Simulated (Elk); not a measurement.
## BAs: convergence and level of theory in optics

How far do the settings move the optical read-outs of BAs?

Calculated with Elk 11.2.3 (patched build); DFT, LDA, all-electron APW+lo, Dirac cores, scalar-relativistic bands, independent-particle optical response without local fields.

## 1. Set-up

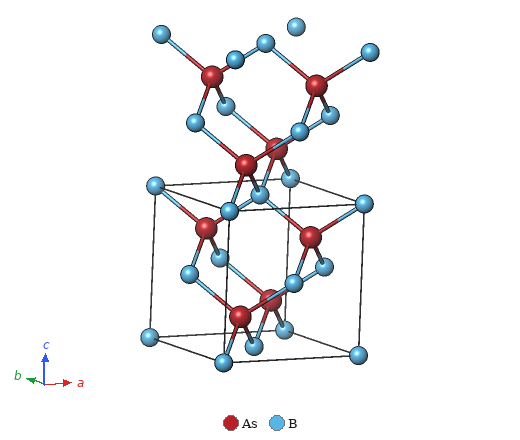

The cell as given, slightly off an axis (arsenic red, boron blue). 1×1×2 cells are drawn. This picture shows the conventional cell, with its axes. Bonds to atoms that aren't drawn are left out. Some periodic images of atoms are drawn too.

As a file:

```cif
data_structure
_symmetry_space_group_name_H-M 'P 1'
_symmetry_Int_Tables_number 1
_cell_length_a 3.3778
_cell_length_b 3.3778
_cell_length_c 3.3778
_cell_angle_alpha 60.000
_cell_angle_beta 60.000
_cell_angle_gamma 60.000
_cell_volume 27.25
loop_
_atom_site_label
_atom_site_type_symbol
_atom_site_fract_x
_atom_site_fract_y
_atom_site_fract_z
_atom_site_occupancy
As1 As 0.75000 0.75000 0.75000 1
B2 B 0.00000 0.00000 0.00000 1
```

## 2. Ground state

First the ground state: is it a metal or has it a gap?

This step: DFT, LDA, all-electron APW+lo, Dirac cores, scalar-relativistic bands, ground state (Elk 11.2.3 (patched build)).

The input, elk.in:

```
tasks
  0
  120

xctype
  3

nempty
  12

lorbcnd
  .true.

rgkmax
  7.0

swidth
  0.0018375

maxscl
  100

epsengy
  1e-05

sppath
  './'

avec
  0.000000000000 4.513610848669 4.513610848669
  4.513610848669 0.000000000000 4.513610848669
  4.513610848669 4.513610848669 0.000000000000

atoms
  2
  'As.in'
  1
  0.750000000000 0.750000000000 0.750000000000   0.000 0.000 0.000
  'B.in'
  1
  0.000000000000 0.000000000000 0.000000000000   0.000 0.000 0.000

ngridk
  11 11 11
```

The run is started by

```console
> OMP_NUM_THREADS=4 elk
```

Numbers of over 12 decimals in the logs are rounded to 6 here.

The program printed:

```text
┌─────────────────────────┐
│ Elk code version 11.2.3 │
└─────────────────────────┘

All units are atomic (Hartree, Bohr, etc.)

┌─────────────────────────────────────────────────┐
│ Ground-state run starting from atomic densities │
└─────────────────────────────────────────────────┘

Lattice vectors :
   0.000000000       4.513610849       4.513610849
   4.513610849       0.000000000       4.513610849
   4.513610849       4.513610849       0.000000000

Reciprocal lattice vectors :
 -0.6960264761      0.6960264761      0.6960264761
[...]
species : 1 (As)
   atom 1                    :    31.16876837     (  0.4809187480E-03)
  species : 2 (B)
   atom 1                    :    3.616714749     (  0.2000162152E-03)
 total in muffin-tins        :    34.78548312
 total calculated charge     :    37.99966077
 total charge                :    38.00000000
 error                       :   0.3392325554E-03

┌──────────────────────────────┐
│ Self-consistent loop stopped │
└──────────────────────────────┘

Warning : core states of species 1 leak from the muffin-tin :   0.4809187480E-03

Warning : core states of species 2 leak from the muffin-tin :   0.2000162152E-03

Wrote STATE.OUT
[key lines of the parts left out:]
total energy                :     -2282.6971747713
```

The job ended after 15 s (4 threads of Arm Neoverse V1, shared host; peak memory 0.08 GiB; 53 s of CPU time).

Read-outs, printed or worked out from the files:

- total energy: -2283 Ha
- Fermi energy: 8.196 eV
- DOS at the Fermi level: 2.78e-6 states/eV/cell
- gap on the k-mesh: 1.165 eV
- direct gap on the mesh: 3.257 eV

There is a gap, 1.16 eV on this mesh (points off the mesh can give less), so no carriers' term is needed.

## 3. Independent particles

The spectrum is a sum over vertical transitions between filled and empty bands at the fixed density, so many empty bands are needed.

This step: DFT, LDA, all-electron APW+lo, Dirac cores, scalar-relativistic bands, independent-particle optical response without local fields (Elk 11.2.3 (patched build)).

elk.in: that of step 2 with these lines changed.

```diff
@@ -1,4 +1,6 @@
 tasks
-  0
-  120
+  121
+
+optcomp
+  1 1
 
@@ -17,9 +19,7 @@
 swidth
-  0.0018375
+  0.0055124
 
-maxscl
-  100
-
-epsengy
-  1e-05
+wplot
+  400 100 0
+  0.0 0.58799
```

The run is started by

```console
> OMP_NUM_THREADS=4 elk
```

The program printed:

```text
┌─────────────────────────────────┐
│ Elk code version 11.2.3 started │
└─────────────────────────────────┘

┌────────────────────┐
│ Current task : 121 │
└────────────────────┘
Info(checkmt): changed muffin-tin radius of species 1 (As) from   2.4000 to   2.2051
Info(checkmt): changed muffin-tin radius of species 2 (B) from   1.8000 to   1.6538

Info(findsymcrys): atomic basis shift (lattice) :
  0.2500000000      0.2500000000      0.2500000000
See GEOMETRY.OUT for new atomic positions

Info(dielectric):
 dielectric tensor written to EPSILON_ij.OUT
 optical conductivity written to SIGMA_ij.OUT
 for components
  i = 1, j = 1

┌──────────────────┐
│ Elk code stopped │
└──────────────────┘
```

Run time: 1.4 s. Hardware: 4 threads; peak memory 0.04 GiB.

This step gave:

| Property | Result |
| --- | --- |
| electronic dielectric constant ε∞, mean over x, y and z (by symmetry where fewer were run) | 10.23 |
| main peak of Im epsilon, first axis | 5.465 eV |

The Im ε, E ∥ x has structure finer than the step of the table below, so its rows give means over 1 eV, whole bins alone (the curve runs from 0 to 16.0 eV). Peaks (eV: height): 5.5: 32.3, 6.6: 22.6.

Values under the direct gap are tails of Lorentzian lines. Table of Im ε, E ∥ x by photon energy; means over each step:

```csv
photon energy (eV),"Im ε, E ∥ x"
1,0.109
2,0.309
3,1.64
4,10.1
5,20.9
6,18.0
7,14.0
8,5.07
9,3.73
10,2.71
11,1.50
12,1.50
13,1.12
14,0.965
15,0.741
```

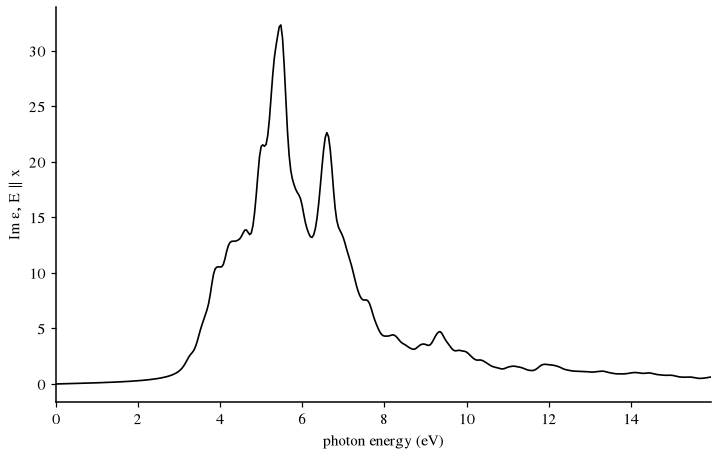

Im ε, E ∥ x, plotted against photon energy.

## 4. RPA with local fields

The induced potential is part of this response.

This step: DFT, LDA, all-electron APW+lo, Dirac cores, scalar-relativistic bands, RPA, optical limit (Elk 11.2.3 (patched build)).

elk.in: that of step 3 with these lines changed.

```diff
@@ -1,3 +1,9 @@
 tasks
-  121
+  320
+
+fxctype
+  1
+
+gmaxrf
+  2.0
```

The run is started by

```console
> OMP_NUM_THREADS=4 elk
```

The program printed:

```text
┌─────────────────────────────────┐
│ Elk code version 11.2.3 started │
└─────────────────────────────────┘

┌────────────────────┐
│ Current task : 320 │
└────────────────────┘
Info(checkmt): changed muffin-tin radius of species 1 (As) from   2.4000 to   2.2051
Info(checkmt): changed muffin-tin radius of species 2 (B) from   1.8000 to   1.6538

Info(findsymcrys): atomic basis shift (lattice) :
  0.2500000000      0.2500000000      0.2500000000
See GEOMETRY.OUT for new atomic positions

Info(tddftlr):
 Dielectric tensor written to EPSILON_TDDFT_ij.OUT
 Inverse written to EPSINV_TDDFT_ij.OUT
 Macroscopic part written to EPSM_TDDFT_ij.OUT
 for components
  i = 1, j = 1

 Faraday angle parameters Δδ and Δβ written to FARADAY.OUT
 MOKE Kerr angle written to KERR_TDDFT.OUT
 Magnetic linear dichroism (MLD) spectrum written to MLD.OUT

 Note that the q-vector is zero and therefore the head of the
 tensor is a 3 × 3 matrix and the wings are 3 × ngrf matrices

┌──────────────────┐
│ Elk code stopped │
└──────────────────┘
```

Run time: 91 s. Hardware: 4 threads; peak memory 0.05 GiB.

This step gave:

```
electronic dielectric constant ε∞, mean over x, y and z (by symmetry where fewer were run) : 9.587
main peak of Im epsilon, first axis                                                        : 5.488 eV
```

The runs together. The Im ε by photon energy; read off at these points:

```csv
photon energy (eV),base run,RPA with local fields
0.0,0,-
1.0,0.106,0.0972
2.0,0.293,0.267
3.0,1.16,1.06
4.0,10.5,9.58
5.0,21.4,18.4
5.5,31.7,29.4
6.0,16.0,15.3
6.6,22.6,20.5
7.0,13.2,13.4
8.0,4.32,4.37
9.0,3.56,3.39
10.0,2.88,3.07
11.0,1.51,1.48
12.0,1.73,1.73
13.0,1.08,1.08
14.0,0.998,0.980
15.0,0.780,0.795
```

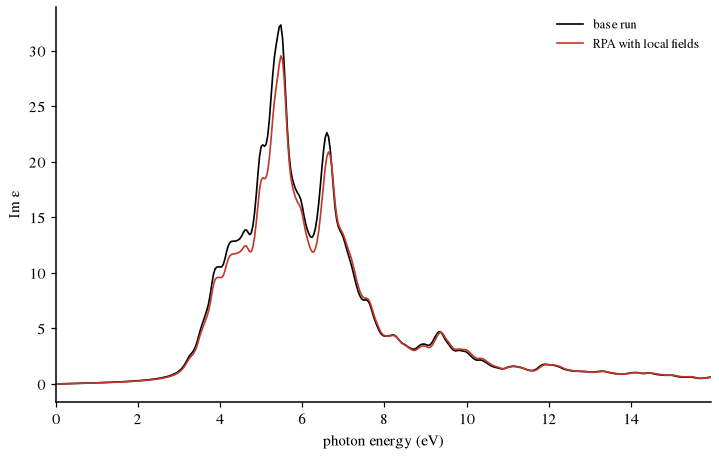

Im ε against photon energy.

ε∞ goes from 10.2 to 9.59 and the main peak goes from 5.47 to 5.49 eV, at 6.6 times the base run's time with the bands' step included (this step alone took 91 s, against 1.4 s).

## 5. Bootstrap kernel

The bootstrap kernel takes its long-range strength from the dielectric function itself, with no typed parameter.

This step: DFT, LDA, all-electron APW+lo, Dirac cores, scalar-relativistic bands, linear-response TDDFT with the bootstrap kernel, optical limit (Elk 11.2.3 (patched build)).

elk.in: that of step 4 with these lines changed.

```diff
@@ -4,3 +4,3 @@
 fxctype
-  1
+  210
```

The run is started by

```console
> OMP_NUM_THREADS=4 elk
```

The program printed:

```text
┌─────────────────────────────────┐
│ Elk code version 11.2.3 started │
└─────────────────────────────────┘

┌────────────────────┐
│ Current task : 320 │
└────────────────────┘
Info(checkmt): changed muffin-tin radius of species 1 (As) from   2.4000 to   2.2051
Info(checkmt): changed muffin-tin radius of species 2 (B) from   1.8000 to   1.6538

Info(findsymcrys): atomic basis shift (lattice) :
  0.2500000000      0.2500000000      0.2500000000
See GEOMETRY.OUT for new atomic positions
Info(tddftlr): done 10 bootstrap iterations
 head of matrix v⁻¹⸍² f_xc v⁻¹⸍² :   0.8923606424E-01
  multiplied by -4π gives α :   -1.121373455

Info(tddftlr):
 Dielectric tensor written to EPSILON_TDDFT_ij.OUT
 Inverse written to EPSINV_TDDFT_ij.OUT
 Macroscopic part written to EPSM_TDDFT_ij.OUT
 for components
  i = 1, j = 1

 Faraday angle parameters Δδ and Δβ written to FARADAY.OUT
 MOKE Kerr angle written to KERR_TDDFT.OUT
 Magnetic linear dichroism (MLD) spectrum written to MLD.OUT

 Note that the q-vector is zero and therefore the head of the
 tensor is a 3 × 3 matrix and the wings are 3 × ngrf matrices

┌──────────────────┐
│ Elk code stopped │
└──────────────────┘
```

It took 91 s on 4 threads; peak memory 0.05 GiB; 5.9 min of CPU time.

Numbers from this step:

| Property | Result |
| --- | --- |
| electronic dielectric constant ε∞, mean over x, y and z (by symmetry where fewer were run) | 10.38 |
| main peak of Im epsilon, first axis | 5.381 eV |

The Im ε has structure finer than the step of the table below, so its rows give means over 1 eV, whole bins alone (the curve runs from 0.0400 to 16.0 eV). Peaks (eV: height): RPA with local fields 5.5: 29.5, 6.6: 20.9; bootstrap kernel 5.4: 30.1, 6.6: 19.2.

The runs together. Im ε against photon energy; means over each step:

```csv
photon energy (eV),RPA with local fields,bootstrap kernel
1,0.0998,0.120
2,0.282,0.348
3,1.50,2.05
4,9.17,12.5
5,18.2,22.4
6,16.8,15.4
7,13.9,12.0
8,5.15,4.47
9,3.60,3.33
10,2.88,2.65
11,1.53,1.44
12,1.49,1.43
13,1.12,1.08
14,0.961,0.930
15,0.773,0.749
```

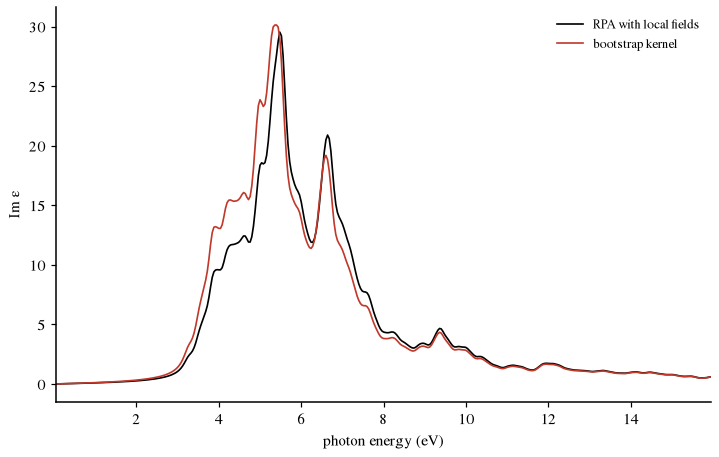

Im ε against photon energy.

Against “RPA with local fields”: ε∞ goes from 9.59 to 10.4 and the main peak goes from 5.49 to 5.38 eV, at about the same cost with the bands' step included (this step alone took 91 s, against 91 s).

## 6. Ground state with PBE

The potential changes, so the ground state is converged anew from the last density.

This step: DFT, PBE, all-electron APW+lo, Dirac cores, scalar-relativistic bands, ground state (Elk 11.2.3 (patched build)).

elk.in: that of step 5 with these lines changed.

```diff
@@ -1,15 +1,7 @@
 tasks
-  320
-
-fxctype
-  210
-
-gmaxrf
-  2.0
-
-optcomp
-  1 1
+  1
+  120
 
 xctype
-  3
+  20
 
@@ -25,7 +17,9 @@
 swidth
-  0.0055124
+  0.0018375
 
-wplot
-  400 100 0
-  0.0 0.58799
+maxscl
+  100
+
+epsengy
+  1e-05
```

The run is started by

```console
> OMP_NUM_THREADS=4 elk
```

The program printed:

```text
          :     -2763.8615276287
 xc potential                :     -113.06358529285
 exchange                    :     -86.085384492612
 correlation                 :     -1.802353
 electron entropic           :    -0.32969185575894E-08
 total energy                :     -2284.9894237000

Density of states at Fermi energy :   0.7537672597E-04
 (states/Hartree/unit cell)

Estimated indirect band gap :   0.4281460608E-01
 from k-point 1 to k-point 39
Estimated direct band gap   :   0.1197174048
 at k-point 1

Charges :
[...]
species : 1 (As)
   atom 1                    :    31.14783676     (  0.4734183627E-03)
  species : 2 (B)
   atom 1                    :    3.624728901     (  0.1879675749E-03)
 total in muffin-tins        :    34.77256566
 total calculated charge     :    37.99967306
 total charge                :    38.00000000
 error                       :   0.3269449038E-03

┌──────────────────────────────┐
│ Self-consistent loop stopped │
└──────────────────────────────┘

Warning : core states of species 1 leak from the muffin-tin :   0.4734183627E-03

Warning : core states of species 2 leak from the muffin-tin :   0.1879675749E-03

Wrote STATE.OUT
[key lines of the parts left out:]
total energy                :     -2285.9474242003
```

The job ended after 16 s (4 threads; peak memory 0.08 GiB).

This step gave:

- total energy: -2286 Ha
- Fermi energy: 8.507 eV
- DOS at the Fermi level: 1.62e-6 states/eV/cell
- gap on the k-mesh: 1.217 eV
- direct gap on the mesh: 3.281 eV

With PBE the gap on the mesh is 1.22 eV, against 1.16 eV in the first ground state.

## 7. Functional PBE

Another local or semilocal functional on the same cell shows how much of the result is the choice of functional.

This step: DFT, PBE, all-electron APW+lo, Dirac cores, scalar-relativistic bands, independent-particle optical response without local fields (Elk 11.2.3 (patched build)).

elk.in: that of step 6 with these lines changed.

```diff
@@ -1,4 +1,6 @@
 tasks
-  1
-  120
+  121
+
+optcomp
+  1 1
 
@@ -17,9 +19,7 @@
 swidth
-  0.0018375
+  0.0055124
 
-maxscl
-  100
-
-epsengy
-  1e-05
+wplot
+  400 100 0
+  0.0 0.58799
```

The run is started by

```console
> OMP_NUM_THREADS=4 elk
```

The program printed:

```text
┌─────────────────────────────────┐
│ Elk code version 11.2.3 started │
└─────────────────────────────────┘

Info(readinput): the functional depends on the density's gradient
 muffin-tin radial points multiplied by    2.00000
 (not where nrmtscf is given)

┌────────────────────┐
│ Current task : 121 │
└────────────────────┘
Info(checkmt): changed muffin-tin radius of species 1 (As) from   2.4000 to   2.2051
Info(checkmt): changed muffin-tin radius of species 2 (B) from   1.8000 to   1.6538

Info(findsymcrys): atomic basis shift (lattice) :
  0.2500000000      0.2500000000      0.2500000000
See GEOMETRY.OUT for new atomic positions

Info(dielectric):
 dielectric tensor written to EPSILON_ij.OUT
 optical conductivity written to SIGMA_ij.OUT
 for components
  i = 1, j = 1

┌──────────────────┐
│ Elk code stopped │
└──────────────────┘
```

Elapsed: 1.4 s, on 4 threads; peak memory 0.04 GiB.

This step gave:

* electronic dielectric constant ε∞, mean over x, y and z (by symmetry where fewer were run): 10.09
* main peak of Im epsilon, first axis: 5.528 eV

The Im ε has structure finer than the step of the table below, so its rows give means over 1 eV, whole bins alone (the curve runs from 0 to 16.0 eV). Peaks (eV: height): base run 5.5: 32.3, 6.6: 22.6; functional PBE 5.5: 31.8, 6.6: 22.1.

The runs together. The Im ε by photon energy; means over each step:

```csv
photon energy (eV),base run,functional PBE
1,0.109,0.105
2,0.309,0.294
3,1.64,1.47
4,10.1,9.64
5,20.9,19.5
6,18.0,18.6
7,14.0,14.4
8,5.07,5.24
9,3.73,3.68
10,2.71,2.83
11,1.50,1.55
12,1.50,1.52
13,1.12,1.13
14,0.965,0.957
15,0.741,0.766
```

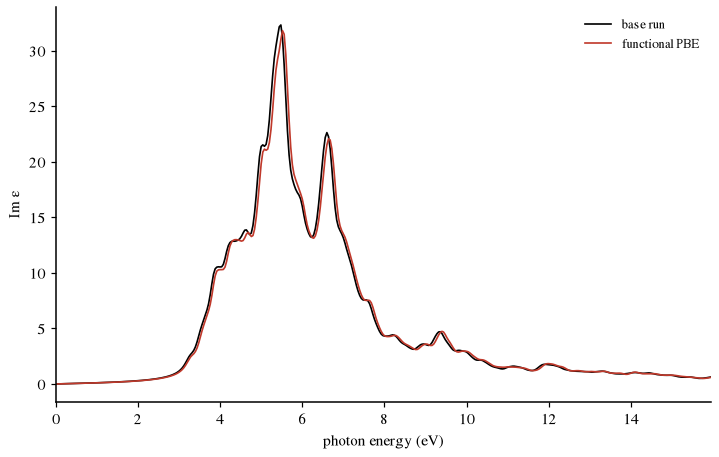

Im ε against photon energy.

ε∞ goes from 10.2 to 10.1 and the main peak goes from 5.47 to 5.53 eV, at about the same cost with the bands' step included (this step alone took 1.4 s, against 1.4 s).

## 8. Ground state with TB-mBJ

This step: DFT, mBJ, all-electron APW+lo, Dirac cores, scalar-relativistic bands, ground state (Elk 11.2.3 (patched build)).

elk.in: that of step 7 with these lines changed.

```diff
@@ -1,9 +1,10 @@
 tasks
-  121
-
-optcomp
-  1 1
+  1
+  120
 
 xctype
-  20
+  100 208 12
+
+metagga
+  .true.
 
@@ -19,7 +20,9 @@
 swidth
-  0.0055124
+  0.0018375
 
-wplot
-  400 100 0
-  0.0 0.58799
+maxscl
+  100
+
+epsengy
+  1e-05
```

The run is started by

```console
> OMP_NUM_THREADS=4 elk
```

The program printed:

```text
0000
 correlation                 :      0.000000
 electron entropic           :    -0.19244808841716E-08
 total energy                :     -2195.7992387655

Density of states at Fermi energy :   0.4216368969E-04
 (states/Hartree/unit cell)

Estimated indirect band gap :   0.4486515237E-01
 from k-point 1 to k-point 39
Estimated direct band gap   :   0.1207101617
 at k-point 1

Charges :
 core                        :    20.00000000
 valence                     :    18.00000000
 interstitial                :    3.227591762
[...]
species : 2 (B)
   atom 1                    :    3.590493969     (  0.1533867181E-03)
 total in muffin-tins        :    34.75013881
 total calculated charge     :    37.99994346
 total charge                :    38.00000000
 error                       :   0.5654377509E-04

Tran-Blaha '09 constant c :    1.209693757

┌──────────────────────────────┐
│ Self-consistent loop stopped │
└──────────────────────────────┘

Warning : core states of species 1 leak from the muffin-tin :   0.4325355792E-03

Warning : core states of species 2 leak from the muffin-tin :   0.1533867181E-03

Wrote STATE.OUT
[key lines of the parts left out:]
total energy                :     -2197.8066581209
```

It took 37 s on 4 threads; peak memory 0.14 GiB; 2.2 min of CPU time.

This step gave:

```
Fermi energy           : 8.658 eV
DOS at the Fermi level : 5.52e-9 states/eV/cell
gap on the k-mesh      : 1.795 eV
direct gap on the mesh : 3.831 eV
```

With TB-mBJ the gap on the mesh is 1.79 eV, against 1.16 eV in the first ground state.

## 9. Functional TB-mBJ

The TB-mBJ potential is a meta-GGA potential fitted to gaps; it has no energy functional, so it serves for bands and spectra only.

This step: DFT, mBJ, all-electron APW+lo, Dirac cores, scalar-relativistic bands, independent-particle optical response without local fields (Elk 11.2.3 (patched build)).

elk.in: that of step 8 with these lines changed.

```diff
@@ -1,4 +1,6 @@
 tasks
-  1
-  120
+  121
+
+optcomp
+  1 1
 
@@ -20,9 +22,7 @@
 swidth
-  0.0018375
+  0.0055124
 
-maxscl
-  100
-
-epsengy
-  1e-05
+wplot
+  400 100 0
+  0.0 0.58799
```

The run is started by

```console
> OMP_NUM_THREADS=4 elk
```

The program printed:

```text
┌─────────────────────────────────┐
│ Elk code version 11.2.3 started │
└─────────────────────────────────┘

Info(readinput): parameters set by metagga option
 lmaxi : 2
 gmaxvr :    16.00000000
 nrmtscf :    3.000000000
 msmgmt : 4
 epspot :    1000000.000
 epsengy :   0.1000000000E-05
 rminall :   0.1000000000E-04

┌────────────────────┐
│ Current task : 121 │
└────────────────────┘
Info(checkmt): changed muffin-tin radius of species 1 (As) from   2.4000 to   2.2051
Info(checkmt): changed muffin-tin radius of species 2 (B) from   1.8000 to   1.6538

Info(findsymcrys): atomic basis shift (lattice) :
  0.2500000000      0.2500000000      0.2500000000
See GEOMETRY.OUT for new atomic positions

Info(dielectric):
 dielectric tensor written to EPSILON_ij.OUT
 optical conductivity written to SIGMA_ij.OUT
 for components
  i = 1, j = 1

┌──────────────────┐
│ Elk code stopped │
└──────────────────┘
```

Wall time 1.5 s (4 threads); peak memory 0.04 GiB; 6 s of CPU time.

Numbers from this step:

| Quantity | Value |
| --- | --- |
| electronic dielectric constant ε∞, mean over x, y and z (by symmetry where fewer were run) | 8.560 |
| main peak of Im epsilon, first axis | 5.992 eV |

TB-mBJ gaps from this build of Elk lie 0.1 to 0.25 eV off published all-electron values in test cases.

The Im ε has structure finer than the step of the table below, so its rows give means over 1 eV, whole bins alone (the curve runs from 0 to 16.0 eV). Peaks (eV: height): base run 5.5: 32.3, 6.6: 22.6; functional TB-mBJ 6.0: 28.8, 7.1: 21.5.

The runs together. Im ε against photon energy; means over each step:

```csv
photon energy (eV),base run,functional TB-mBJ
1,0.109,0.0670
2,0.309,0.169
3,1.64,0.445
4,10.1,3.60
5,20.9,11.5
6,18.0,21.3
7,14.0,16.0
8,5.07,7.61
9,3.73,3.73
10,2.71,3.77
11,1.50,2.12
12,1.50,1.49
13,1.12,1.38
14,0.965,1.06
15,0.741,0.820
```

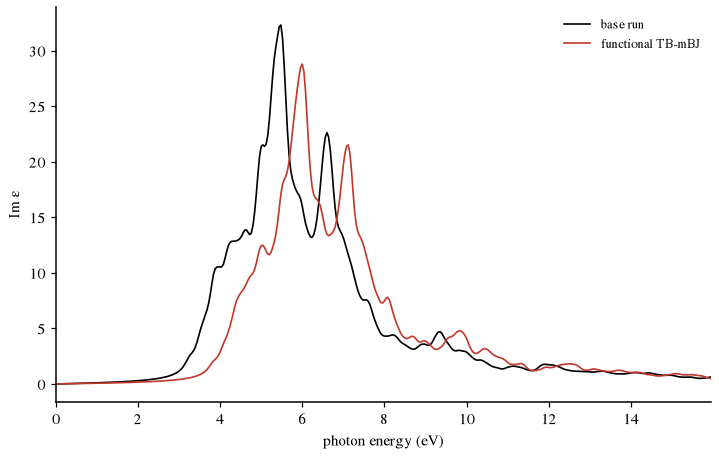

Im ε against photon energy.

ε∞ goes from 10.2 to 8.56 and the main peak goes from 5.47 to 5.99 eV, at 2.4 times the base run's time with the bands' step included (this step alone took 1.5 s, against 1.4 s).

(Part 1 of 2 ends here.)

[Machine, clock and banner lines and Python warnings are left out of the logs.]

[Logs are printed without paths, hosts, clocks, repeated set-up lines and the standing remarks that a program may print on its own settings, such as how far it seeks lower states.]

[Hosts, paths, dates, database ids (printed as entryN), source tags and the programs' standing remarks are cut or masked in the printed files.]
